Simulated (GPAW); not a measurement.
**Near-edge structure at the Al K edge of AlAs (F-43m)**

Aim: the dependence of the Al K near-edge features of AlAs (F-43m) on volume.

Program: GPAW 26.7.0. Level of theory: X-ray absorption from dipole matrix elements to empty bands, plane-wave PAW PBE. Results are calculated unless marked as measured.

### Step 1. Starting point

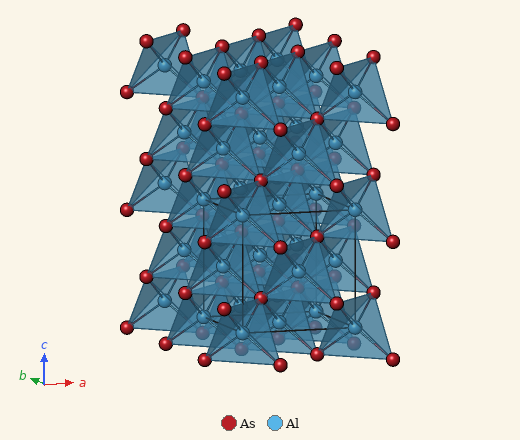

The starting structure, seen slightly off an axis (arsenic red, aluminium blue). 1×2×2 cells are drawn. This picture shows the conventional cell, with its axes. Some periodic images of atoms are drawn too.

Structure file:

```xyz
2
Lattice="0.0000 2.8304 2.8304 2.8304 0.0000 2.8304 2.8304 2.8304 0.0000" Properties=species:S:1:pos:R:3 pbc="T T T"
As    4.2456    4.2456    4.2456
Al    0.0000    0.0000    0.0000
```

### Step 2. The field without a hole

A plain self-consistent run shows whether there is a gap, which decides the set-up of the core-hole run.

scf.py

```python
import numpy as np
from ase import Atoms
from ase.parallel import parprint, paropen
from gpaw import GPAW, PW, FermiDirac, Mixer, MixerDif, setup_paths
from gpaw.test import gen
setup_paths.insert(0, '.')
gen('Al', name='nch1s', xcname='PBE', corehole=(1, 0, 0), write_xml=True)
from gpaw.mpi import world
world.barrier()

atoms = Atoms('AsAl',
    cell=[[0, 2.8304, 2.8304],
     [2.8304, 0, 2.8304],
     [2.8304, 2.8304, 0]],
    scaled_positions=[[0.75, 0.75, 0.75],
     [0, 0, 0]],
    pbc=True)
atoms.calc = calc = GPAW(legacy_gpaw=True, mode=PW(430, force_complex_dtype=True), xc='PBE', setups={1: 'nch1s'},
    kpts={'size': (8, 8, 8), 'gamma': True}, occupations=FermiDirac(0.05),
    charge=0, mixer=Mixer(0.1, 5, 50), maxiter=150,
    convergence={'density': 0.0001, 'eigenstates': 1e-6}, txt='scf.txt')
energy = atoms.get_potential_energy() + calc.get_reference_energy()
ef = calc.get_fermi_level()
out = dict(energy=energy, fermi=ef, forces=atoms.get_forces().tolist())
parprint(f'all-electron energy {energy:.4f} eV, Fermi level {ef:.4f} eV')
ev = np.array([[calc.get_eigenvalues(k, s) for k in range(len(calc.get_ibz_k_points()))] for s in range(calc.get_number_of_spins())])
out['homo'], out['lumo'], out['counts'] = ev[ev < ef].max(), ev[ev > ef].min(), sorted(set((ev < ef).sum((0, 2)).tolist()))
out['filled'] = (ev[:, 0] < ef).sum(1).tolist()
import json
with paropen('out.json', 'w') as f:
    json.dump(out, f)
```

Started as:

```bash
OMP_NUM_THREADS=1 mpirun -n 4 gpaw python scf.py
```

Numbers of over 12 decimals in the logs are rounded to 6 here.

The program printed:

```text
Input parameters:
  convergence: {density: 0.0001,
                eigenstates: 1e-06}
  kpts: {gamma: True,
         size: (8, 8, 8)}
  maxiter: 150
  mixer: {backend: pulay,
          beta: 0.1,
          method: separate,
          nmaxold: 5,
          weight: 50}
  mode: {ecut: 430.0,
         force_complex_dtype: True,
         name: pw}
  occupations: {fixmagmom: False,
                name: fermi-dirac,
                width: 0.05}
  setups: {1: nch1s}
  xc: PBE

Initialize ...

[... PAW data sets ...]

Reference energy: -68106.397080  # eV

Spin-paired calculation

[... convergence settings ...]
Symmetries present (total): 24
  [... symmetry matrices ...]

512 k-points: 8 x 8 x 8 Monkhorst-Pack grid + [1/16,1/16,1/16]
29 k-points in the irreducible part of the Brillouin zone
       k-points in crystal coordinates                weights
   0:     0.00000000    0.00000000    0.00000000          1/512
   1:     0.12500000    0.12500000    0.00000000          6/512
   2:     0.12500000    0.12500000    0.12500000          8/512
   3:     0.25000000    0.12500000    0.12500000         12/512
   4:     0.25000000    0.25000000    0.00000000          6/512
   5:     0.25000000    0.25000000    0.12500000         24/512
   6:     0.25000000    0.25000000    0.25000000          8/512
   7:     0.37500000    0.25000000   -0.37500000         24/512
   8:     0.37500000    0.25000000    0.12500000         24/512
   9:     0.37500000    0.25000000    0.25000000         24/512
          ...
  28:     0.50000000    0.50000000    0.50000000          4/512

Wave functions: Plane wave expansion
  Cutoff energy: 430.000 eV
  Number of coefficients (min, max): 902, 941
  Pulay-stress correction: 0.000000 eV/Ang^3 (de/decut=0.000000)
  Using FFTW library
  Wavefunction extrapolation:
    Improved wavefunction reuse through dual PAW basis

Occupation numbers: Fermi-Dirac:
  width: 0.0500  # eV

Eigensolver
   Davidson(niter=2)

Densities:
  Coarse grid: 20*20*20 grid
  Fine grid: 40*40*40 grid
  Total Charge: 0.000000

Density mixing:
  Method: separate
  Backend: pulay
  Linear mixing parameter: 0.1
  old densities: 5
  Width of damping distribution: 1.1
  Damping of long wavelength oscillations: 50

[... Hamiltonian set-up ...]
Number of atoms: 2
Number of atomic orbitals: 8
Number of bands in calculation: 8
Number of valence electrons: 8
Bands to converge: occupied

... initialized

Initializing position-dependent things.

Density initialized from atomic densities
Creating initial wave functions:
  8 bands from LCAO basis set

                    As

       Al

Atomic positions and initial magnetic moments

Positions:
   0 As     4.245600    4.245600    4.245600    ( 0.0000,  0.0000,  0.0000)
   1 Al     0.000000    0.000000    0.000000    ( 0.0000,  0.0000,  0.0000)

Unit cell:
           periodic     x           y           z      points  spacing
  1. axis:    yes    0.000000    2.830400    2.830400    20     0.1634
  2. axis:    yes    2.830400    0.000000    2.830400    20     0.1634
  3. axis:    yes    2.830400    2.830400    0.000000    20     0.1634

  Lengths:   4.002790   4.002790   4.002790
  Angles:   60.000000  60.000000  60.000000

Effective grid spacing dv^(1/3) = 0.1783

iter:   1    -9.472795
iter:   2    -9.427883   -2.23  -0.81
iter:   3    -9.349429   -1.90  -0.87
iter:   4    -9.348649   -3.30  -1.29
iter:   5    -9.351566c  -3.11  -1.44
iter:   6    -9.350568c  -4.02  -1.96
iter:   7    -9.350333c  -4.85  -2.33
iter:   8    -9.350290c  -5.47  -2.80
iter:   9    -9.350292c  -6.56c -3.38
iter:  10    -9.350292c  -7.23c -3.54
iter:  11    -9.350292c  -7.76c -3.96
iter:  12    -9.350292c  -8.44c -4.60c

Converged after 12 iterations.

Dipole moment: (3.268169, 3.268169, 3.268169) |e|*Ang

Energy contributions relative to reference atoms: (reference = -68106.397080)

Kinetic:        +19.508980
Potential:      -17.290923
External:        +0.000000
XC:             -11.553451
Entropy (-ST):   -0.000000
Local:           -0.014898
SIC:             +0.000000
--------------------------
Free energy:     -9.350292
Extrapolated:    -9.350292

Showing only first 2 kpts
 Kpt  Band  Eigenvalues  Occupancy
  0     2      4.30922    2.00000
  0     3      4.30922    2.00000
  0     4      6.37323    0.00000
  0     5      8.60247    0.00000

  1     2      3.80970    2.00000
  1     3      3.80970    2.00000
  1     4      7.78388    0.00000
  1     5      7.96091    0.00000

Fermi level: 5.03318

Gap: 1.432 eV
Transition (v -> c):
  (s=0, k=0, n=3, [0.00, 0.00, 0.00]) -> (s=0, k=24, n=4, [0.50, 0.50, 0.00])
Direct/indirect transitions are different
Direct gap: 2.064 eV
Transition at: (s=0, k=0, n=3, [0.00, 0.00, 0.00])

Forces in eV/Ang:
  0 As    0.00000    0.00000    0.00000
  1 Al    0.00000    0.00000    0.00000
Scalar-relativistic atomic PBE calculation for Al (Aluminium, Z=13)
Core hole in 1s state (1s occupation: 2.0)
450 radial gridpoints.
|------------------------------------------------|
|------------------------------------------------|
[... the atom generator's iteration count ...]

Energy contributions:
-------------------------
Kinetic:     +243.092050
XC:           -18.430760
Potential:   -467.332630
-------------------------
Total:       -242.671339

state      eigenvalue         ekin         rmax
-----------------------------------------------
1s^2.0 :   -55.527259    79.629143        0.078
2s^2.0 :    -3.974690    10.786763        0.497
2p^6.0 :    -2.559317     9.907530        0.429
3s^2.0 :    -0.284901     1.088737        2.087
3p^1.0 :    -0.099662     0.637585        2.639
-----------------------------------------------
(units: Bohr and Hartree)

Generating PAW setup
Kinetic energy of the core from tauc = 240.725374
Cutoffs:
rc(s)=2.050
rc(p)=2.050
rc(d)=2.050
rc(vbar)=1.845
rc(comp)=2.050
rc(nct)=2.050

Kinetic energy of the core states: 240.276991
Charge: 0.0
Core electrons: 10.0
Valence electrons: 3.0
Pseudo-core charge: 0.382292
Shape function alpha=2.380
Pseudo-electron charge 3.476789
state    eigenvalue         norm
--------------------------------
3s(2) :    -0.284901     1.047805
*s    :     0.715099
3p(1) :    -0.099662     0.998886
*p    :     0.900338
*d    :     0.000000
--------------------------------

Diagonalizing with gridspacing h=0.050

state   all-electron     PAW
-------------------------------
3s:      -0.284901    -0.284982
3p:      -0.099662    -0.099717
*d:                    0.026616
*f:                    0.063447
-------------------------------
all-electron energy -68115.7474 eV, Fermi level 5.0332 eV
```

It took 4 s on 4 MPI ranks of Arm Neoverse V2, shared host; peak memory 0.15 GiB.

The mesh shows a gap of 1.43 eV, so the hole is first treated in a charged cell, without the excited electron.

### Step 3. Supercell without a hole, the energy reference

The photon energy needs a difference of total energies, so the cell and mesh of the coming hole run are first run without a hole.

Changes to scf.py since step 2:

```diff
@@ -10,11 +10,17 @@
 
-atoms = Atoms('AsAl',
-    cell=[[0, 2.8304, 2.8304],
-     [2.8304, 0, 2.8304],
-     [2.8304, 2.8304, 0]],
+atoms = Atoms('As4Al4',
+    cell=[[0, 0, 5.6608],
+     [5.6608, 0, 0],
+     [0, 5.6608, 0]],
     scaled_positions=[[0.75, 0.75, 0.75],
-     [0, 0, 0]],
+     [0.75, 0.25, 0.25],
+     [0.25, 0.25, 0.75],
+     [0.25, 0.75, 0.25],
+     [0, 0, 0],
+     [0, 0.5, 0.5],
+     [0.5, 0.5, 0],
+     [0.5, 0, 0.5]],
     pbc=True)
-atoms.calc = calc = GPAW(legacy_gpaw=True, mode=PW(430, force_complex_dtype=True), xc='PBE', setups={1: 'nch1s'},
-    kpts={'size': (8, 8, 8), 'gamma': True}, occupations=FermiDirac(0.05),
+atoms.calc = calc = GPAW(legacy_gpaw=True, mode=PW(430, force_complex_dtype=True), xc='PBE', setups={4: 'nch1s'},
+    kpts={'size': (3, 3, 3), 'gamma': True}, occupations=FermiDirac(0.02),
     charge=0, mixer=Mixer(0.1, 5, 50), maxiter=150,
```

The program printed:

```text
Input parameters:
  convergence: {density: 0.0001,
                eigenstates: 1e-06}
  kpts: {gamma: True,
         size: (3, 3, 3)}
  maxiter: 150
  mixer: {backend: pulay,
          beta: 0.1,
          method: separate,
          nmaxold: 5,
          weight: 50}
  mode: {ecut: 430.0,
         force_complex_dtype: True,
         name: pw}
  occupations: {fixmagmom: False,
                name: fermi-dirac,
[...]
3s(2) :    -0.284901     1.047805
*s    :     0.715099
3p(1) :    -0.099662     0.998886
*p    :     0.900338
*d    :     0.000000
--------------------------------

Diagonalizing with gridspacing h=0.050

state   all-electron     PAW
-------------------------------
3s:      -0.284901    -0.284982
3p:      -0.099662    -0.099717
*d:                    0.026616
*f:                    0.063447
-------------------------------
all-electron energy -272462.9398 eV, Fermi level 4.7691 eV
[key lines of the parts left out:]
Converged after 13 iterations.
Dipole moment: (-0.000000, -0.000000, -0.000000) |e|*Ang
Free energy:    -37.352077
Fermi level: 4.76909
```

Run time: 5.7 s. Hardware: 4 MPI ranks; peak memory 0.2 GiB; 22 s of CPU time.

Reference energy: -272462.940 eV with the cores included.

[end of part 1 of 3]

[Banner, clock and machine lines of the logs are left out without a mark of their own.]

[Logs are printed without paths, hosts, clocks, repeated set-up lines and the standing remarks that a program may print on its own settings, such as how far it seeks lower states.]

[Hosts, paths, dates, database ids (printed as entryN), source tags and the programs' standing remarks are cut or masked in the printed files.]

[Lists of maxima count a maximum above −3 eV only where it reaches 4 % of the highest in the window and stands out from its surroundings by 2 % of it (1.5 % where it reaches 55 %); shoulders and weaker maxima are passed over, and of the rest the first, up to two pre-edge ones and the few strongest are named.]
